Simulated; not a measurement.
## TiAl2: single-point calculation

The run: single-point calculation of TiAl2 (I4₁/amd, 12 atoms in the cell). Method and program: DFT, r2SCAN, plane waves, PAW, no spin polarisation.

The structure derives from a Materials Project entry. Figures and captions count atoms from 1; the log counts them from 0 in places.

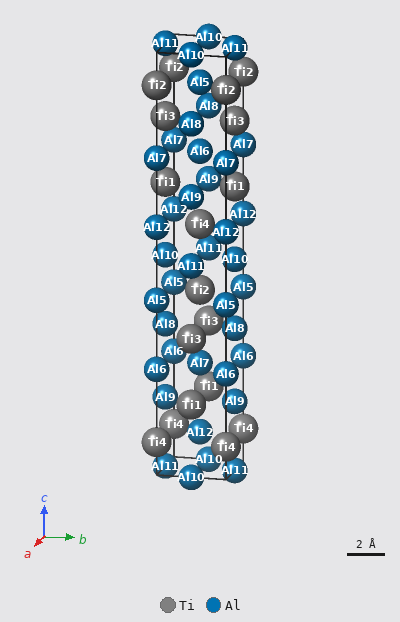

The input geometry (spheres-only view of the cell 2 times as large as that of the calculation, set on its symmetry axes, seen slightly off an axis; atoms are numbered from 1 in the order of the input).

**The input**
```yaml
crystal:
  lattice:
    - [-1.9842396291, 1.9842396291, 12.1552665342]
    - [1.9842396291, -1.9842396291, 12.1552665342]
    - [1.9842396291, 1.9842396291, -12.1552665342]
  atoms:
    - { symbol: Ti, position: [0.6721333267, 0.1721333267, 0.5] }
    - { symbol: Ti, position: [0.9221333267, 0.9221333267, 0.0] }
    - { symbol: Ti, position: [0.8278666733, 0.3278666733, 0.5] }
    - { symbol: Ti, position: [0.0778666733, 0.0778666733, 0.0] }
    - { symbol: Al, position: [0.4135154295, 0.4135154295, 0.0] }
    - { symbol: Al, position: [0.2501277797, 0.2501277797, 0.0] }
    - { symbol: Al, position: [0.7498722203, 0.7498722203, 0.0] }
    - { symbol: Al, position: [0.3364845705, 0.8364845705, 0.5] }
    - { symbol: Al, position: [0.1635154295, 0.6635154295, 0.5] }
    - { symbol: Al, position: [0.4998722203, 0.9998722203, 0.5] }
    - { symbol: Al, position: [0.0001277797, 0.5001277797, 0.5] }
    - { symbol: Al, position: [0.5864845705, 0.5864845705, 0.0] }
basis:
  ecutwfc: 420
kpoints:
  mp_grid: { grid: [14, 14, 14] }
hamiltonian:
  xc: r2scan
scf:
  occupations: { method: gaussian, width: 0.1 }
output:
  forces: true
  eigenvalues: true
  stress: true
accuracy: low
```

Run as:
```bash
dft run input.yaml --threads 1 --pin off --max-ram 2560MiB --backend cpu --events-out ev --progress --plain --runs-dir out
```

**Output**
```
Warning: basis.ecutwfc = 420 eV is below the records' recommended 500 eV, and the density's cutoff is lower with it unless basis.ecutrho_ratio is high enough to keep the records' density cutoff: compare with a run at a higher cutoff
settings of this run that can trade accuracy for cost: accuracy: low. Do not mix this run's numbers with those of runs without the same settings; the input reference describes each key
basis.fft_grid_basis auto: the FFT boxes are laid along the combinations [[1, 0, 1], [0, 1, 1], [0, 0, 1]] of the cell's own vectors, 3.968, 3.968 and 12.475 Å long. The dense box has 27×27×90 points. Along the cell's own vectors, as sized, it would have 90×90×90, 11.11 times as many. Of the 16 symmetry operations that the crystal satisfies within crystal.symmetry.tolerance (time reversal apart; of a slab, those that keep its plane) the dense box along the cell's own vectors carries 16, and the one as laid loses 12 of those. basis.fft_grid_basis: typed keeps the cell's own vectors: state it where this run's energies or levels are differenced outside the engine with another run's, or held beside a run that keeps those vectors.
Engine: dft, x86_64-unknown-linux-gnu
Pseudopotentials: kind: paw
Pseudopotential: Ti, paw, valence charge 12, recommended cutoff 500 eV (meta_gga), Ti.paw
Pseudopotential: Al, paw, valence charge 3, recommended cutoff 500 eV (meta_gga), Al.paw
Functional definition: r2SCAN
  parameter k0 = 0.174
  parameter k1 = 0.065
  parameter a1 = 4.9479
  exchange = r2scan_x(k0 = k0, k1 = k1, a1 = a1)
  correlation = r2scan_c
Crystal: 12 atoms, lattice volume = 191.431 Å³
Basis set: ecut = 420 eV, 3725 PW (Γ), FFT grids on a1+a3, a2+a3, a3, exchange–correlation on 81×81×270 points (27 copies of the dense FFT grid, shifted against one another)
Bands: 48, of which v1, the nominal top of the filled ones, is band 36 counted from 1 (35 counted from 0)
Symmetry: 16 space group operations
Space group: I41/amd (ITA 141), of the structure as read, at distance tolerance 5.8e-5 Å
k-points: 244 of 2744
Non-local potential: Ti, projectors of the file, l = 0: 3, l = 1: 2, l = 2: 3, l = 3: 1
Non-local potential: Al, projectors of the file, l = 0: 2, l = 1: 2, l = 2: 1
PAW form: soft (Blöchl's): semilocal exchange-correlation on the pseudo side does not see the compensation charge
PAW frozen core: Ti, regenerated for the run's functional (the file was generated under x = pbe(κ = 0.804, μ = 0.2195149727645171), c = pbe(β = 0.06672455060314922))
PAW frozen core: Al, regenerated for the run's functional (the file was generated under x = pbe(κ = 0.804, μ = 0.2195149727645171), c = pbe(β = 0.06672455060314922))
PAW one-centre angular grid: Ti, 590 points (default); XC on 160 Gauss nodes
PAW one-centre angular grid: Al, 302 points (default); XC on 160 Gauss nodes
Initial density: superposition of atomic densities (neutral atoms: chi_scale 0, normalization atom), corrected by the library's trained network
Initial wavefunctions: pseudopotential atomic-orbital guess
Functional: x = r2scan, c = r2scan; τ floored in thin density (d = 2e-4 eV/Å³)
SCF iter   1: F=—  HF=-14346.322819 eV  |F-HF|=—  |Δ(HF+E_count)|=         —  Δρ=1.14e-2  dr2=2.86e-1  dr2_τ=9.06e-2  ethr=1.77e-3  ⟨swp⟩=7.7  Hψ=55480  notcnv=0
preconditioner: auto → Kerker (q_TF=auto, 2.318 Å⁻¹)  [metal: Δε(μ)=0.002 eV  Ē_g=5.170 eV  σ=0.100 eV  W_gap=0.01  n_scr=44 (ndim 8)  ℏωp=17.0 eV  f_vac=0.000  D(μ)=4.04/eV (n_scr^D=22)]
SCF iter   2: F=—  HF=-14346.463878 eV  |F-HF|=—  |Δ(HF+E_count)|=   1.41e-1  Δρ=3.40e-3  dr2=2.70e-2  dr2_τ=5.82e-3  ethr=3.97e-4  ⟨swp⟩=3.0  Hψ=24662  notcnv=0  defer=820
SCF iter   3: F=—  HF=-14346.463868 eV  |F-HF|=—  |Δ(HF+E_count)|=   1.01e-5  Δρ=1.99e-3  dr2=7.67e-3  dr2_τ=1.91e-4  ethr=3.76e-5  ⟨swp⟩=2.0  Hψ=14404  notcnv=0  defer=820
SCF iter   4: F=—  HF=-14346.464024 eV  |F-HF|=—  |Δ(HF+E_count)|=   1.56e-4  Δρ=2.30e-4  dr2=1.02e-4  dr2_τ=5.02e-6  ethr=1.07e-5  ⟨swp⟩=2.8  Hψ=18112  notcnv=0  defer=820
SCF iter   5: F=—  HF=-14346.464030 eV  |F-HF|=—  |Δ(HF+E_count)|=   5.86e-6  Δρ=7.20e-5  dr2=1.16e-5  dr2_τ=6.82e-7  ethr=1.41e-7  ⟨swp⟩=2.0  Hψ=15767  notcnv=0  defer=820
SCF iter   6: F=—  HF=-14346.464103 eV  |F-HF|=—  |Δ(HF+E_count)|=   7.31e-5  Δρ=1.20e-5  dr2=3.17e-7  dr2_τ=1.64e-8  ethr=1.62e-8  ⟨swp⟩=2.8  Hψ=18425  notcnv=0  defer=820
SCF iter   7: F=-14346.464103 eV  HF=-14346.464103 eV  |F-HF|=5.03e-9  |Δ(HF+E_count)|=   2.89e-8  Δρ=3.20e-6  dr2=2.26e-8  dr2_τ=8.45e-10  ethr=1.39e-10  ⟨swp⟩=10.8  Hψ=47161  notcnv=0
SCF 1 converged in 7 iterations: F = -14346.464103 eV  dr2 = 2.26e-8
  greatest PAW one-centre occupation: 1.001 electrons in one spin orbital (limit 2), on the Ti atom at site 2 (counted from 0), in its partial waves of l = 1
SCF converged after 7 iterations
Free energy (F): -14346.464103 eV
Harris-Foulkes:  -14346.464103 eV  (|F-HF|=5.03e-9)
Internal energy: -14346.443757 eV  (E = F + TS)
E sigma→0 (E₀):  -14346.453930 eV
Entropy (-TS):   -0.020346 eV (-1.696 meV/atom)
Fermi energy:    10.336131 eV
--- Per-component energies (eV) ---
  E_band       = -703.730966
  E_kinetic    = 1281.969313
  E_local      = -4663.152536  (includes V_loc(G=0)·N_el)
  E_nonlocal   = 110.814716
  E_hartree    = 2028.613775
  E_xc         = -669.262862
  E_vxc        = -784.916180  (∫ρ·V_xc dr)
  E_paw        = -8015.084874  (= ΣΔE_a)
  E_vpaw       = -751.665085  (= ΣTr[D̂ρ^β])
  E_aug_tail   = 0.000470  (compensation charges beyond the density's cutoff)
  E_vtau       = 45.995285  (kinetic-family band-sum trace: ∫τ·v_τ [+ j·A + Jᵃ·Aᵃ] dr)
  E_ewald      = -4418.847067
  E_core_change = -1.494693  (= ΣΔE_core)
  E_smearing   = -0.020346  (= −TS)
  E_closure    = 0.000000  (closes the sum)
  Σ components = -14346.464103   (vs F -14346.464103, Δ=0.00e0)
--- Forces (eV/Å), atoms counted from 1 ---
  atom   1  Ti    -0.00000000     0.00000000    -0.01399713
  atom   2  Ti    -0.00000000    -0.00000000    -0.01399713
  atom   3  Ti     0.00000000    -0.00000000     0.01399713
  atom   4  Ti     0.00000000     0.00000000     0.01399713
  atom   5  Al    -0.00000000     0.00000000     0.01189780
  atom   6  Al     0.00000000     0.00000000    -0.02034554
  atom   7  Al     0.00000000     0.00000000     0.02034554
  atom   8  Al     0.00000000     0.00000000    -0.01189780
  atom   9  Al    -0.00000000     0.00000000     0.01189780
  atom  10  Al    -0.00000000     0.00000000     0.02034554
  atom  11  Al    -0.00000000    -0.00000000    -0.02034554
  atom  12  Al     0.00000000     0.00000000    -0.01189780
  max |Σ_I F_I| component: 3.47e-18 eV/Å
--- Stress (GPa, compression-positive) ---
       -1.692861       0.000000       0.000000
        0.000000      -1.692861       0.000000
       -0.000000       0.000000      -1.963902
  P = ⅓ Tr σ = -1.7832 GPa (-17.832 kbar)
--- Band table (eV; the first three rows and the last of 244) ---
  k-point 0: bands = ["-48.8716", "-48.8708", "-48.8455", "-48.8447", "-24.1600", "-24.1600", "-24.1305", "-24.1305", "-24.1284", "-24.1111", "-24.1091", "-24.1091", "-24.0162", "-24.0162", "-23.9947", "-23.9770", "-0.3342", "0.3562", "1.3255", "3.8852", "3.9675", "7.3047", "7.8040", "7.9140", "8.2473", "8.2473", "8.3752", "8.3752", "8.6002", "8.6216", "8.7350", "9.5336", "9.5336", "9.5740", "9.5740", "9.8158", "10.5330", "10.6804", "10.9522", "10.9522", "11.3077", "11.3415", "11.4952", "11.4952", "11.5018", "11.9527", "12.0982", "13.4850"]
  k-point 1: bands = ["-48.8712", "-48.8703", "-48.8457", "-48.8449", "-24.1606", "-24.1606", "-24.1317", "-24.1317", "-24.1287", "-24.1119", "-24.1110", "-24.1106", "-24.0161", "-24.0156", "-23.9940", "-23.9767", "-0.2296", "0.4533", "1.4284", "3.9545", "4.0649", "7.1725", "7.2749", "7.3133", "7.8675", "8.1434", "8.3014", "8.5244", "8.5383", "8.6229", "8.9444", "9.4903", "9.5479", "9.5718", "9.6653", "10.2012", "10.2873", "10.5940", "11.0695", "11.1409", "11.2167", "11.2798", "11.5095", "11.5591", "11.8265", "12.1399", "12.1643", "13.1364"]
  k-point 2: bands = ["-48.8700", "-48.8692", "-48.8465", "-48.8457", "-24.1623", "-24.1623", "-24.1352", "-24.1351", "-24.1295", "-24.1159", "-24.1148", "-24.1142", "-24.0155", "-24.0138", "-23.9922", "-23.9760", "0.0808", "0.7425", "1.7312", "4.1567", "4.3492", "6.5242", "6.6002", "6.6802", "7.0762", "7.9849", "8.1107", "8.2525", "8.3220", "8.3277", "8.9668", "9.3476", "9.3967", "9.6001", "9.9443", "10.2872", "10.5855", "10.6812", "11.0941", "11.2540", "11.2609", "11.4340", "11.7257", "11.8675", "12.0898", "12.2259", "12.2858", "12.7120"]
  k-point 243: bands = ["-48.8712", "-48.8712", "-48.8451", "-48.8451", "-24.1600", "-24.1600", "-24.1305", "-24.1305", "-24.1203", "-24.1203", "-24.1091", "-24.1091", "-24.0162", "-24.0162", "-23.9853", "-23.9853", "-0.0888", "-0.0888", "2.2577", "2.2577", "5.8574", "5.8574", "8.0102", "8.0102", "8.3048", "8.3048", "8.3114", "8.3114", "8.4926", "8.4926", "9.3957", "9.3957", "9.5315", "9.5315", "9.5761", "9.5761", "10.5982", "10.5982", "11.1292", "11.1292", "11.2951", "11.2951", "11.4132", "11.4132", "11.6652", "11.6652", "12.9574", "12.9574"]
settings of this run that can trade accuracy for cost: accuracy: low. Do not mix this run's numbers with those of runs without the same settings; the input reference describes each key
```

**Results in brief**

| quantity | value |
| --- | --- |
| outcome | converged |
| space group (tolerance 0.01 Å) | I4₁/amd (141) |
| electrons treated | 72 |
| free energy | −14346.4641 eV |
| Fermi energy | 10.336 eV |
| gap on the k-point mesh | none (metallic) |
| pressure | −1.78 GPa |
| largest force (length of the vector) | 0.020 eV/Å |
| hardware | 1 thread of Intel Xeon @ 2.50GHz (Skylake/Cascade Lake), 192 GiB of memory available, shared host |
| wall time | 4.8 min |
| peak memory | 1.6 GiB |

Settings chosen away from the usual ones: hamiltonian.xc set to r2scan (from pbe); accuracy set to low. These settings are looser than, or depart from, a standard set-up, so the numbers are not reference values for this system. Warnings of the run: the cutoff is below the recommended one. The input asks for low accuracy.
